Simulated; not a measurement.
# How the atoms of SiO₂ vibrate

SiO₂ in the trigonal space group P3₂21, a = 4.869 Å and c = 5.377 Å. Drawn are two of the zone-centre modes. The arrows give direction and relative size of each atom's displacement. Modes computed with r²SCAN+rvv10 by finite displacements in a 1 × 1 × 1 supercell, at the computed lattice constants.

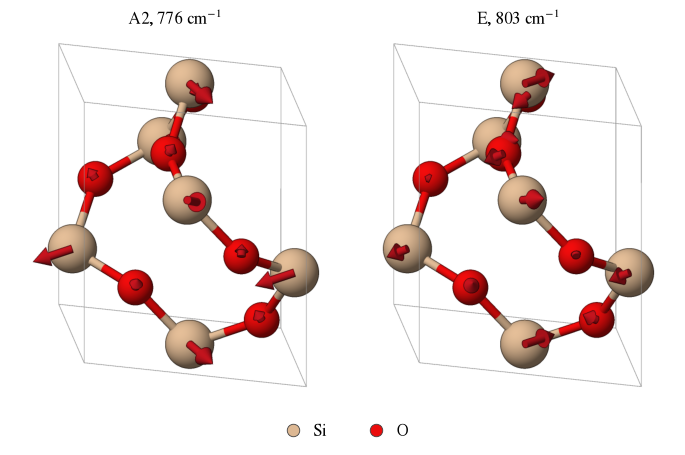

The A2 mode at 776 cm⁻¹: Si has 90 % of the kinetic energy. The E mode at 803 cm⁻¹ is twofold, so the motion can also point elsewhere; in it Si has 76 % of the kinetic energy.

The run (finite-displacement phonons, r2SCAN+rVV10, SiO2, 9 atoms, k-mesh 6×6×4, cutoff 500 eV, supercell 1×1×1) took 1.7 min on 8 threads of Arm Neoverse V1, shared host.
